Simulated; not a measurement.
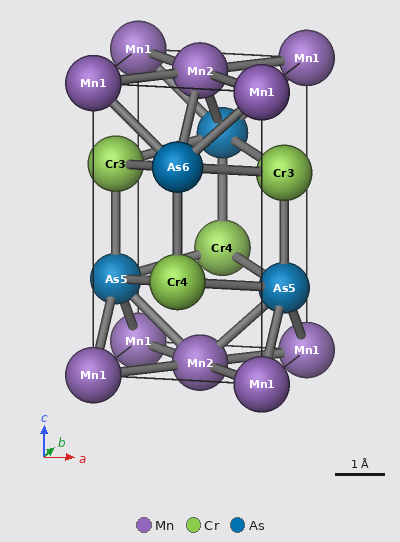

**Figure 1.** The structure as given in the input (ball-and-stick view of the cell of the calculation, seen slightly off an axis; atoms are numbered from 1 in the order of the input).

Run report: MnCrAs, single-point calculation

System: MnCrAs (6 atoms in the cell).
Method: DFT PBE, scalar-relativistic, plane waves, PAW, no spin polarisation.

The structure derives from a Materials Project entry. It belongs to a series of runs on one base structure; here: no spin polarisation. Figures and captions count atoms from 1; the log counts them from 0 in places.

**The program's output**
```
Engine: dft, aarch64-unknown-linux-gnu
Pseudopotentials: kind: paw
Pseudopotential: Mn, paw, valence charge 15, recommended cutoff 420 eV (normal), Mn.paw
Pseudopotential: Cr, paw, valence charge 14, recommended cutoff 420 eV (normal), Cr.paw
Pseudopotential: As, paw, valence charge 15, recommended cutoff 420 eV (normal), As.paw
Functional definition: PBE
  parameter kappa = 0.804
  parameter beta = 0.06672455060314922
  exchange = pbe_x(kappa = kappa, mu = beta*pi^2/3)
  correlation = pbe_c(beta = beta)
Crystal: 6 atoms, lattice volume = 78.429 Å³
Basis set: ecut = 420 eV, 1529 PW (Γ), exchange–correlation on 48×48×90 points (8 copies of the dense FFT grid, shifted against one another)
Bands: 53, of which v1, the nominal top of the filled ones, is band 44 counted from 1 (43 counted from 0)
Symmetry: 16 space group operations
Space group: P4/nmm (ITA 129), of the structure as read, at distance tolerance 4.3e-5 Å
k-points: 84 of 600
Non-local potential: Mn, projectors of the file, l = 0: 3, l = 1: 2, l = 2: 3, l = 3: 1
Non-local potential: Cr, projectors of the file, l = 0: 3, l = 1: 2, l = 2: 3, l = 3: 1
Non-local potential: As, projectors of the file, l = 0: 2, l = 1: 2, l = 2: 3, l = 3: 1
PAW form: soft (Blöchl's): semilocal exchange-correlation on the pseudo side does not see the compensation charge
PAW one-centre angular grid: Mn, 590 points (default); XC on 64 Gauss nodes
PAW one-centre angular grid: Cr, 590 points (default); XC on 64 Gauss nodes
PAW one-centre angular grid: As, 590 points (default); XC on 64 Gauss nodes
Initial density: superposition of atomic densities (neutral atoms: chi_scale 0, normalization atom), corrected by the library's trained network
Initial wavefunctions: pseudopotential atomic-orbital guess
Functional: x = pbe(κ = 0.804, μ = 0.2195149727645171), c = pbe(β = 0.06672455060314922)
SCF iter   1: F=—  HF=-24265.341288 eV  |F-HF|=—  |Δ(HF+E_count)|=         —  Δρ=6.43e-3  dr2=2.79e-2  ethr=1.77e-3  ⟨swp⟩=5.8  Hψ=14053  notcnv=0
preconditioner: auto → Kerker (q_TF=auto, 2.781 Å⁻¹)  [metal: Δε(μ)=0.001 eV  Ē_g=4.910 eV  σ=0.100 eV  W_gap=0.01  n_scr=36 (ndim 8)  ℏωp=25.2 eV  f_vac=0.000  D(μ)=10.33/eV (n_scr^D=148)]
SCF iter   2: F=—  HF=-24265.340178 eV  |F-HF|=—  |Δ(HF+E_count)|=   1.11e-3  Δρ=3.32e-3  dr2=1.19e-2  ethr=3.17e-5  ⟨swp⟩=1.9  Hψ=6436  notcnv=0
SCF iter   3: F=—  HF=-24265.340405 eV  |F-HF|=—  |Δ(HF+E_count)|=   2.27e-4  Δρ=8.21e-4  dr2=4.74e-4  ethr=1.35e-5  ⟨swp⟩=1.0  Hψ=4265  notcnv=0
SCF iter   4: F=—  HF=-24265.340371 eV  |F-HF|=—  |Δ(HF+E_count)|=   3.46e-5  Δρ=2.60e-4  dr2=6.98e-5  ethr=5.39e-7  ⟨swp⟩=2.1  Hψ=6159  notcnv=0
SCF iter   5: F=—  HF=-24265.340477 eV  |F-HF|=—  |Δ(HF+E_count)|=   1.06e-4  Δρ=9.12e-5  dr2=9.43e-6  ethr=7.93e-8  ⟨swp⟩=2.2  Hψ=6272  notcnv=0
SCF iter   6: F=—  HF=-24265.340474 eV  |F-HF|=—  |Δ(HF+E_count)|=   2.77e-6  Δρ=3.76e-5  dr2=1.83e-6  ethr=1.07e-8  ⟨swp⟩=2.0  Hψ=6718  notcnv=0
SCF iter   7: F=—  HF=-24265.340474 eV  |F-HF|=—  |Δ(HF+E_count)|=   1.99e-7  Δρ=1.67e-5  dr2=3.01e-7  ethr=2.08e-9  ⟨swp⟩=2.0  Hψ=6354  notcnv=0
SCF iter   8: F=-24265.340474 eV  HF=-24265.340474 eV  |F-HF|=3.43e-8  |Δ(HF+E_count)|=   1.71e-8  Δρ=7.64e-6  dr2=4.45e-8  ethr=1.14e-10  ⟨swp⟩=7.2  Hψ=17588  notcnv=0
SCF 1 converged in 8 iterations: F = -24265.340474 eV  dr2 = 4.45e-8
  greatest PAW one-centre occupation: 1.000 electrons in one spin orbital (limit 2), on the Cr atom at site 3 (counted from 0), in its partial waves of l = 0
SCF converged after 8 iterations
Free energy (F): -24265.340474 eV
Harris-Foulkes:  -24265.340474 eV  (|F-HF|=3.43e-8)
Internal energy: -24265.287830 eV  (E = F + TS)
E sigma→0 (E₀):  -24265.314152 eV
Entropy (-TS):   -0.052644 eV (-8.774 meV/atom)
Fermi energy:    17.736337 eV
--- Per-component energies (eV) ---
  E_band       = -988.503081
  E_kinetic    = 1518.032005
  E_local      = -8896.388217  (includes V_loc(G=0)·N_el)
  E_nonlocal   = -699.006876
  E_hartree    = 4260.815182
  E_xc         = -669.594501
  E_vxc        = -812.400456  (∫ρ·V_xc dr)
  E_paw        = -8664.951056  (= ΣΔE_a)
  E_vpaw       = -620.359481  (= ΣTr[D̂ρ^β])
  E_aug_tail   = 0.000785  (compensation charges beyond the density's cutoff)
  E_ewald      = -11114.195151
  E_smearing   = -0.052644  (= −TS)
  E_closure    = -0.000000  (closes the sum)
  Σ components = -24265.340474   (vs F -24265.340474, Δ=0.00e0)
--- Forces (eV/Å), atoms counted from 1 ---
  atom   1  Mn     0.00000000     0.00000000     0.00000000
  atom   2  Mn     0.00000000     0.00000000    -0.00000000
  atom   3  Cr     0.00000000     0.00000000     0.91853404
  atom   4  Cr     0.00000000     0.00000000    -0.91853404
  atom   5  As     0.00000000     0.00000000     0.10271308
  atom   6  As     0.00000000     0.00000000    -0.10271308
  max |Σ_I F_I| component: 2.78e-17 eV/Å
--- Stress (GPa, compression-positive) ---
       -4.402743       0.000000       0.000000
        0.000000      -4.402743       0.000000
        0.000000       0.000000      -9.194629
  P = ⅓ Tr σ = -6.0000 GPa (-60.000 kbar)
--- Band table (eV; the first three rows and the last of 84) ---
  k-point 0: bands = ["-61.4058", "-61.3233", "-53.8980", "-53.8920", "-30.3010", "-30.3010", "-30.2072", "-30.1264", "-29.9989", "-29.9989", "-25.3010", "-25.3010", "-25.2796", "-25.2796", "-25.2683", "-25.2353", "-18.3150", "-18.3141", "-18.3120", "-18.3091", "-18.2949", "-18.2944", "-18.2944", "-18.2942", "-18.2942", "-18.2931", "3.9257", "5.4569", "10.8016", "13.3091", "13.7359", "13.7359", "14.7882", "14.9266", "15.1526", "15.4430", "15.4430", "15.4741", "16.4805", "16.5938", "16.5938", "17.1283", "17.5053", "17.6483", "18.1320", "18.1320", "18.2957", "18.5817", "18.5817", "18.6646", "19.5663", "20.3013", "20.3013"]
  k-point 1: bands = ["-61.4058", "-61.3233", "-53.8980", "-53.8920", "-30.3010", "-30.3010", "-30.2072", "-30.1264", "-29.9989", "-29.9989", "-25.3011", "-25.3011", "-25.2795", "-25.2795", "-25.2676", "-25.2360", "-18.3150", "-18.3141", "-18.3119", "-18.3092", "-18.2950", "-18.2950", "-18.2948", "-18.2936", "-18.2936", "-18.2930", "4.0093", "5.3288", "10.9213", "13.0625", "13.7591", "13.7591", "14.8687", "14.9323", "15.1341", "15.4332", "15.4332", "15.7612", "16.2992", "16.5620", "16.5620", "17.0724", "17.5567", "17.6197", "17.8825", "17.8825", "18.3952", "18.6646", "18.8798", "18.8798", "19.5663", "20.3138", "20.3138"]
  k-point 2: bands = ["-61.4058", "-61.3233", "-53.8981", "-53.8919", "-30.3010", "-30.3010", "-30.2071", "-30.1264", "-29.9989", "-29.9989", "-25.3013", "-25.3013", "-25.2792", "-25.2792", "-25.2662", "-25.2376", "-18.3149", "-18.3142", "-18.3116", "-18.3096", "-18.2955", "-18.2955", "-18.2948", "-18.2931", "-18.2931", "-18.2929", "4.2470", "5.0052", "11.2580", "12.4857", "13.8090", "13.8090", "14.9440", "15.1023", "15.3644", "15.3953", "15.3953", "15.8968", "16.0729", "16.5585", "16.5585", "16.9854", "17.5259", "17.5259", "17.5625", "17.6341", "18.5612", "18.6645", "19.3915", "19.3915", "19.5663", "20.2217", "20.2217"]
  k-point 83: bands = ["-61.3638", "-61.3638", "-53.8936", "-53.8936", "-30.3464", "-30.3464", "-30.1656", "-30.1656", "-29.9684", "-29.9684", "-25.3172", "-25.3172", "-25.2895", "-25.2895", "-25.2496", "-25.2496", "-18.3159", "-18.3159", "-18.3024", "-18.3024", "-18.2956", "-18.2956", "-18.2951", "-18.2951", "-18.2905", "-18.2905", "6.1054", "6.1054", "11.8056", "11.8056", "12.6698", "12.6698", "13.5057", "13.5057", "15.0998", "15.0998", "15.6582", "15.6582", "15.9490", "15.9490", "17.3744", "17.3744", "17.5966", "17.5966", "17.8290", "17.8290", "18.4563", "18.4563", "18.8155", "18.8155", "19.1198", "19.1198", "19.5760"]
```

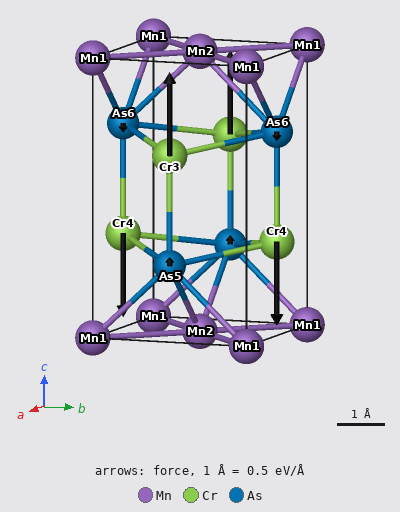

**Figure 2.** Forces on the atoms as black arrows (ball-and-stick view of the cell of the calculation, seen slightly off an axis; atoms are numbered from 1 in the order of the input). The largest act on Cr3, Cr4 (0.92 eV/Å). The geometry is not a stationary point of this energy.

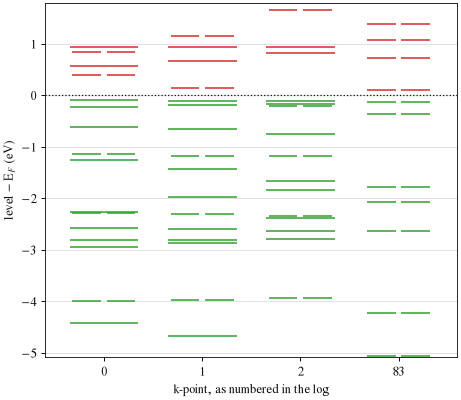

**Figure 3.** Kohn–Sham levels near the Fermi level (dotted) at the few k-points that the log prints; levels within 0.02 eV of each other stand side by side. The system is metallic on the full mesh.

This output came from the following input.

**The input**
```yaml
crystal:
  lattice:
    - [3.577993, 0.0, 0.0]
    - [0.0, 3.577993, 0.0]
    - [0.0, 0.0, 6.126265]
  atoms:
    - { symbol: Mn, position: [0.0, 0.0, 0.0] }
    - { symbol: Mn, position: [0.5, 0.5, 0.0] }
    - { symbol: Cr, position: [0.0, 0.5, 0.66529] }
    - { symbol: Cr, position: [0.5, 0.0, 0.33471] }
    - { symbol: As, position: [0.0, 0.5, 0.271936] }
    - { symbol: As, position: [0.5, 0.0, 0.728064] }
basis:
  ecutwfc: 420
kpoints:
  mp_grid: { grid: [10, 10, 6] }
hamiltonian:
  xc: pbe
scf:
  occupations: { method: gaussian, width: 0.1 }
  lower_state_search: "off"
output:
  forces: true
  stress: true
  eigenvalues: true
```

Launched with:
```bash
dft run input.yaml --threads 1 --pin off --max-ram 2560MiB --backend cpu --events-out ev --progress --plain --runs-dir out
```

**Summary**

- outcome: converged
- space group (tolerance 0.01 Å): P4/nmm (129)
- electrons treated: 88
- free energy: −24265.3405 eV
- Fermi energy: 17.736 eV
- gap on the k-point mesh: none (metallic)
- pressure: −6.00 GPa
- largest force (length of the vector): 0.919 eV/Å
- hardware: 1 thread of Arm Neoverse V2, 24 GiB of memory available, shared host
- wall time: 18 s
- peak memory: 0.54 GiB

**Remarks**

The run has no spin polarisation, so a magnetic state may lie lower.
